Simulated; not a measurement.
**V_S in ZnS (F-43m): charge-transition levels and formation energies**

Aim: at which Fermi levels does V_S in ZnS (F-43m) change its charge? The model is a cell of 54 host atoms with 1 S taken out.

Method: place-levels on r2SCAN runs: charge-transition levels and formation energies with image-charge correction and potential alignment at the atomic sites; PAW set soft_1.

Experimental background.

For ZnS, zincblende (literature value, sample not described, 19 K), “Electronic, vibrational, and thermodynamic properties of ZnS (zincblende and rocksalt structure)” (2009, arxiv:0911.5022) quotes earlier work: band gap (direct gap E0 at Gamma) 3.85 eV [literature value at 19 K; includes electron-phonon renormalization, which the paper puts …].

## Step 1: The starting structure

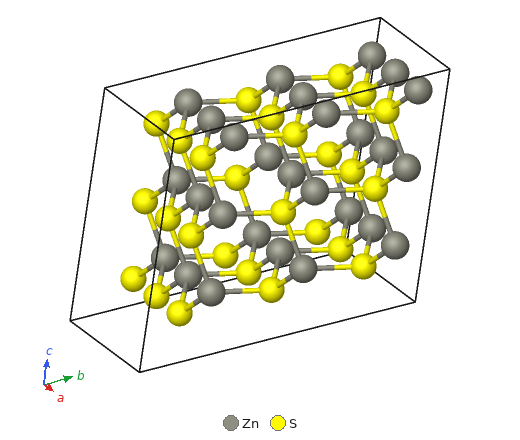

Start, viewed slightly off an axis; zinc grey, sulfur yellow.

The cell holds 53 atoms: 27 Zn and 26 S. Cell: a = 11.435 Å, b = 11.435 Å, c = 11.435 Å, α = 60.0°, β = 60.0°, γ = 60.0°. It derives from ZnS (space group F-43m). Nearest the centre at fractional (0.250, 0.583, 0.583): Zn34 at 2.33 Å, Zn16 at 2.33 Å, Zn28 at 2.33 Å, Zn32 at 2.33 Å, S15 at 3.81 Å, S11 at 3.81 Å, S51 at 3.81 Å, S6 at 3.81 Å.

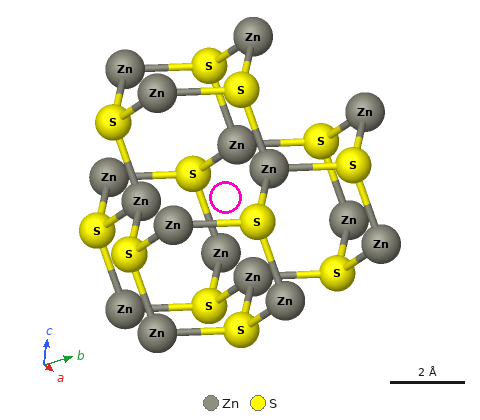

The atoms within 5 Å of the centre. A ring marks the centre wherever it is empty.

The host's dielectric constants go in as inputs: 6.09 for the electrons alone, 9.21 with the ions, computed on the host (DFPT, PBEsol, on the r2SCAN cell), and a cell off the functional's own equilibrium shifts the ionic part.

The cell's shortest repeat is 11.4 Å.

## Step 2: What was run first

A transition level is the Fermi level at which two charge states cost the same, so each charge needs its own total energy, at its own relaxed structure.

Each atom starts 0.05 Å or so off its site in a random direction: a symmetric start keeps its symmetry, and would miss off-centre moves and Jahn–Teller distortions. Forces are taken at one point at (¼, ¼, ¼). The cell holds 1 electron more than the neutral one, with a uniform background that keeps it neutral on the whole. The electron count is odd, so at least one spin is unpaired; this run locks the moment at 1 μB.

The sampling was tested on the host first: at the k-points planned (1x1x1 shifted 0.25 0.25 0.25) its energy lies 0.049 eV an atom from the dense-mesh value, so the final energies take a denser sampling.

One state's input; the others differ in charge, spin, start and seed, and in occupations where the table says so.

File qm1_M1.relax/input.yaml:

```yaml
crystal:
  lattice:
    - [0.0, 8.08548368, 8.08548368]
    - [8.08548368, 0.0, 8.08548368]
    - [8.08548368, 8.08548368, 0.0]
  atoms:
    - { symbol: Zn, position: [0.0, 0.0, 0.0] }
    - { symbol: S, position: [0.25, 0.25, 0.25] }
[... 1 atom line left out ...]
    - { symbol: S, position: [0.25, 0.25, 0.58333333] }
    - { symbol: Zn, position: [0.0, 0.0, 0.66666667] }
    - { symbol: S, position: [0.25, 0.25, 0.91666667] }
[... 1 atom line left out ...]
    - { symbol: S, position: [0.25, 0.58333333, 0.25] }
[... 2 atom lines left out ...]
    - { symbol: S, position: [0.25, 0.58333333, 0.91666667] }
    - { symbol: Zn, position: [0.0, 0.66666667, 0.0] }
    - { symbol: S, position: [0.25, 0.91666667, 0.25] }
[... 1 atom line left out ...]
    - { symbol: S, position: [0.25, 0.91666667, 0.58333333] }
    - { symbol: Zn, position: [0.0, 0.66666667, 0.66666667] }
[... 3 atom lines left out ...]
    - { symbol: Zn, position: [0.33333333, 0.0, 0.33333333] }
    - { symbol: S, position: [0.58333333, 0.25, 0.58333333] }
[... 2 atom lines left out ...]
    - { symbol: Zn, position: [0.33333333, 0.33333333, 0.0] }
    - { symbol: S, position: [0.58333333, 0.58333333, 0.25] }
[... 1 atom line left out ...]
    - { symbol: S, position: [0.58333333, 0.58333333, 0.58333333] }
    - { symbol: Zn, position: [0.33333333, 0.33333333, 0.66666667] }
[... 3 atom lines left out ...]
    - { symbol: Zn, position: [0.33333333, 0.66666667, 0.33333333] }
[... 1 atom line left out ...]
    - { symbol: Zn, position: [0.33333333, 0.66666667, 0.66666667] }
[... 10 atom lines left out ...]
    - { symbol: S, position: [0.91666667, 0.58333333, 0.58333333] }
[... 1 atom line left out ...]
    - { symbol: S, position: [0.91666667, 0.58333333, 0.91666667] }
[... 3 atom lines left out ...]
    - { symbol: S, position: [0.91666667, 0.91666667, 0.58333333] }
[... 1 atom line left out ...]
    - { symbol: S, position: [0.91666667, 0.91666667, 0.91666667] }
  host:
    repeats: [3, 3, 3]
    atoms:
      - { symbol: Zn, position: [0.0, 0.0, 0.0] }
      - { symbol: S, position: [0.75, 0.75, 0.75] }
total_charge: -1
basis:
  ecutwfc: 500
  xc_grid: 2
hamiltonian:
  xc: r2scan
  pseudopotentials: { kind: paw, paw: { folder: soft_1 } }
kpoints:
  mp_grid: { grid: [1, 1, 1], shift: [0.25, 0.25, 0.25] }
magnetization:
  spin_polarized: true
  initial_magnetization: 1
  spin_locking: { lock_magnetization: hard }
scf:
  occupations: { method: fixed }
  max_iter: 60
output:
  forces: true
  charged_corrections:
    epsilon: 6.09
    static_epsilon: 9.21
    defect_position: [0.25, 0.583333, 0.583333]
relax:
  f_tol: 0.02
  max_steps: 80
  random_displacement: { amplitude: 0.05, seed: 296 }
checkpoint:
  write: "../qm1_M1.relax.run"
  compress: false
  write_wavefunctions: true
  write_every: 100000
```

Command:

```
> dft run input.yaml --threads 8 --pin off --max-ram 15073MiB --backend cpu --events-out ev --progress --plain --runs-dir out
```

Defect states can disperse in a cell of this size, so the energy is taken again at a 2×2×2 shifted mesh, on the relaxed structure.

The run of this state that the levels use, under r2SCAN:

File qm1_M1.point/input.yaml:

```yaml
crystal:
  checkpoint: "../qm1_M1.relax.run"
  host: checkpoint
total_charge: -1
basis:
  ecutwfc: 500
  xc_grid: 2
hamiltonian:
  xc: r2scan
  pseudopotentials: { kind: paw, paw: { folder: soft_1 } }
kpoints:
  mp_grid: { grid: [2, 2, 2], shift: [0.5, 0.5, 0.5] }
magnetization:
  spin_polarized: true
  initial_magnetization: 1
  spin_locking: { lock_magnetization: hard }
scf:
  occupations: { method: fermi_dirac, width: 0.01 }
  max_iter: 60
output:
  forces: true
  eigenvalues: true
  charged_corrections:
    epsilon: 6.09
    static_epsilon: 9.21
    defect_position: [0.25, 0.583333, 0.583333]
  eigenstates: { localisation: true }
  populations: true
  efg: {}
checkpoint:
  read: "../qm1_M1.relax.run"
  write: "../qm1_M1.point.run"
  compress: false
  write_wavefunctions: false
  write_every: 100000
```

Relaxations under r2SCAN at one point at (¼, ¼, ¼); times on 8 threads of Arm Neoverse V2, shared host:

```
charge  moment (μB)  occupations    outcome  steps  largest displacement against the far atoms (Å)     time
    −1            1        fixed  converged     18                                            0.64  9.1 min
     0            0        fixed  converged     13                                            0.42  2.5 min
    +1            1        fixed  converged      6                                            0.28  3.2 min
    +2            0        fixed  converged      7                                            0.56     98 s
```

Single points under r2SCAN at a 2×2×2 shifted mesh; times on 8 threads of Arm Neoverse V2, shared host:

```
charge  moment (μB)  occupations    outcome     time
    −1            1  fermi-dirac  converged  3.5 min
     0            0  fermi-dirac  converged     83 s
    +1            1  fermi-dirac  converged  3.6 min
    +2            0  fermi-dirac  converged     93 s
```

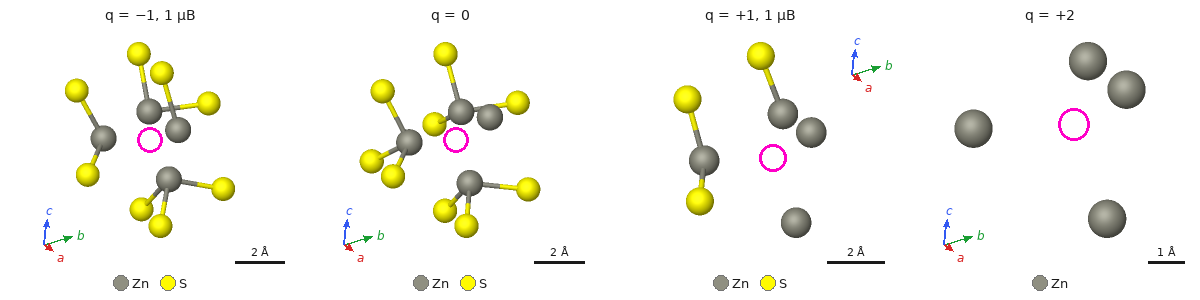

The structures near the centre after relaxation with r2SCAN, by charge. A ring marks the centre wherever it is empty. Bonds to atoms that aren't drawn are left out.

Distances (Å) from the ideal centre to the nearest atoms after relaxation with r2SCAN:

```
charge  moment (μB)       1.       2.       3.       4.      5.      6.
    −1            1  Zn 1.80  Zn 1.91  Zn 1.92  Zn 2.01  S 3.64  S 3.65
     0            0  Zn 1.92  Zn 1.92  Zn 1.93  Zn 2.70  S 3.71  S 3.71
    +1            1  Zn 2.49  Zn 2.50  Zn 2.50  Zn 2.61  S 3.80  S 3.80
    +2            0  Zn 2.89  Zn 2.89  Zn 2.89  Zn 2.89  S 3.82  S 3.82
```

## Step 3: Levels against the band edges, r2SCAN

A charged cell interacts with its images and the background, and its potential has another zero than the host's. place-levels removes the first by a point-charge model, screened by the static dielectric constant since the ions have relaxed around the charge, and the second by comparing potentials at atoms far from the defect.

The host is a run of the defect-free crystal in the same cutoffs, grids and k-points, so that basis and sampling errors cancel in part in the differences. The host is run in a cell of 2 atoms on a matching mesh. Its band edges are searched through the zone by a band path, so the gap is smaller than, or equal to, that on the mesh. Chemical potentials are energies per atom of S (S12 rings, Pnnm, not the stable S8 form), run with the same functional and cutoff.

File levels.point.yaml:

```yaml
host:
  run: host.point.run
states: [qm1_M1.point.run, q0.point.run, qp1_M1.point.run, qp2.point.run]
geometry_from:
  qm1_M1.point.run: qm1_M1.relax.run
  q0.point.run: q0.relax.run
  qp1_M1.point.run: qp1_M1.relax.run
  qp2.point.run: qp2.relax.run
  host.point.run: host.relax.run
chemical_potentials:
  S:
    energy: -905.804739
    dataset: "<sha256 of the dataset>"
epsilon: 6.09
static_epsilon: 9.21
vertical:
  - { from: qm1_M1.point.run, to: qm1_M1.point_neutral.run }
  - { from: qp1_M1.point.run, to: qp1_M1.point_neutral.run }
  - { from: qp2.point.run, to: qp2.point_neutral.run }
```

Command:

```
> dft place-levels levels.point.yaml -- --threads 8 --pin off --max-ram 15073MiB
```

Numbers of over 12 decimals in the logs are rounded to 6 here.

The program printed:

```text
[... repeated set-up lines and file paths are left out, and long positions are rounded to six places ...]
(+2/+1) 1.582 eV above the valence edge, 1.114 eV under the conduction edge; not on the lower envelope
(+1/0) 0.896 eV above the valence edge, 1.799 eV under the conduction edge; not on the lower envelope
(0/-1) 2.515 eV above the valence edge, 0.180 eV under the conduction edge
(+2/0) 1.239 eV above the valence edge, 1.457 eV under the conduction edge: charges between them are lowest nowhere
formation energy of charge +2: +1.696 eV with the Fermi level at the valence edge
formation energy of charge +1: +3.278 eV with the Fermi level at the valence edge
formation energy of charge 0: +4.174 eV with the Fermi level at the valence edge
formation energy of charge -1: +6.690 eV with the Fermi level at the valence edge
vertical -1 to 0: no energy, since no alignment is typed
  the change from vertical[0].from (qm1_M1.point.run) to vertical[0].to (qm1_M1.point_neutral.run): by its potential at epsilon 6.09 it stands at 0.256 0.588 0.588, with an rms radius of about 2.0 Å (1.2 1.2 1.1 Å across the planes of the cell's vectors); [...]
vertical +1 to 0: no energy, since no alignment is typed
  the change from vertical[1].from (qp1_M1.point.run) to vertical[1].to (qp1_M1.point_neutral.run): by its potential at epsilon 6.09 it stands at 0.256 0.589 0.589, with an rms radius of about 0.9 Å (0.5 0.5 0.5 Å across the planes of the cell's vectors); [...]
vertical +2 to 0: no energy, since no alignment is typed
  the change from vertical[2].from (qp2.point.run) to vertical[2].to (qp2.point_neutral.run): by its potential at epsilon 6.09 it stands at 0.269 0.602 0.601, with an rms radius of about 2.3 Å (1.3 1.3 1.3 Å across the planes of the cell's vectors); [...]
  edges by r2scan, gap 2.696 eV; the host is sampled to repeats of 22.87 Å
  the defect's cells are sampled to repeats of 22.87 Å, like sampling
  charge +2: -113406.8900 eV with its correction of +0.333 eV, at epsilon 9.21, aligned at sites: -0.2766 eV, mean over 19 atomic sites at or beyond 5.72 Å from the defect at [0.2500, 0.5833, 0.5833], with +0.000000 for the charge's moments and without [...]
  charge +1: -113399.7165 eV with its correction of -0.018 eV, at epsilon 9.21, aligned at sites: -0.2398 eV, mean over 19 atomic sites at or beyond 5.72 Å from the defect at [0.2500, 0.5833, 0.5833], with +0.000000 for the charge's moments and without [...]
  charge 0: +0.000 eV for its dipole among its images, +0.010 omitted
  charge -1: -113385.1211 eV with its correction of +0.375 eV, at epsilon 9.21, aligned at sites: -0.1537 eV, mean over 19 atomic sites at or beyond 5.72 Å from the defect at [0.2500, 0.5833, 0.5833], with +0.000003 for the charge's moments and without [...]
  of states[3] (qp2.point.run): it parts from the run that its charge is read beside by 2 carriers, of which the mean alone is read, by its potential at epsilon 6.09, taken for that of held ions (one typed too small widens it): that is narrow, but one of them [...]
  of states[2] (qp1_M1.point.run): its alignment with the host at atomic sites is doubtful: the mean over the far sites moves by -0.0653 eV from their farther parts to their nearer, more than 0.05 eV. [...]
  of states[1] (q0.point.run): its alignment with the host at atomic sites is doubtful: the mean over the far sites moves by -0.0587 eV from their farther parts to their nearer, more than 0.05 eV. [...]
  of states[0] (qm1_M1.point.run): stability_check_not_made
  of vertical[0].from (qm1_M1.point.run): stability_check_not_made
  of vertical[1].from (qp1_M1.point.run): stability_check_not_made
  of vertical[2].from (qp2.point.run): it parts from the run that its charge is read beside by 2 carriers, of which the mean alone is read, by its potential at epsilon 6.09, taken for that of held ions (one typed too small widens it): that is narrow, but one [...]
  vertical[2].to (qp2.point_neutral.run): levels filled in part (TS 0.010 eV): its energy is of no whole electron's
```

The job ended after 0.37 s (8 threads of Arm Neoverse V2, shared host).

(Part 1 of 2 ends here.)

[Logs are printed without paths, hosts, clocks, repeated set-up lines and the standing remarks that a program may print on its own settings, such as how far it seeks lower states.]

[Hosts, paths, dates, database ids (printed as entryN), source tags and the programs' standing remarks are cut or masked in the printed files.]

[Where a table of states has a column of steps, it counts the stored structures, which are thinned; the runs took as many ionic steps or more.]

[A defect's name tells the site on which it was built; relaxed atoms can leave that site.]

[For some hosts the program warned that the k-mesh of the response run may be too coarse for force constants and the static dielectric constant; such warnings are not shown here.]
